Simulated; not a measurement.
# X-ray emission from the valence band of GeSe monolayer stretched by 2 %

GeSe monolayer stretched by 2 %, a = 3.896 Å and b = 4.468 Å in the plane. Calculated with the PBEsol functional (a plane-wave cutoff of 420 eV and 8 × 6 × 1 k-points). Each emission line was made from the density of states around the emitting atom, broadened by 0.8 eV (Gaussian, full width), by the core hole's lifetime and by 0.08 eV more for each eV of depth, for the lifetime of the hole that is left in the band, without transition matrix elements; energies count from the valence-band top, not from the core level.

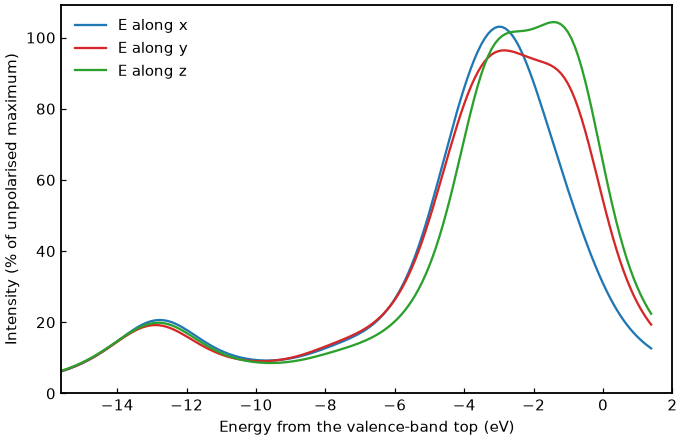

Peaks of over 60 % of a curve's maximum lie at −3.0 eV with E along x; −2.8 eV with E along y; −1.4 eV with E along z. The Ge K-beta valence line shows p states of Ge, and light polarised along an axis picks the p orbitals that point along it. The difference between the curves is the anisotropy of these orbitals in the crystal.

Measured cost: 23 s on 4 threads of Arm Neoverse V1, shared host (SCF, states at listed k-points and DOS, PBEsol, GeSe, 4 atoms, k-mesh 8×6×1, cutoff 420 eV).
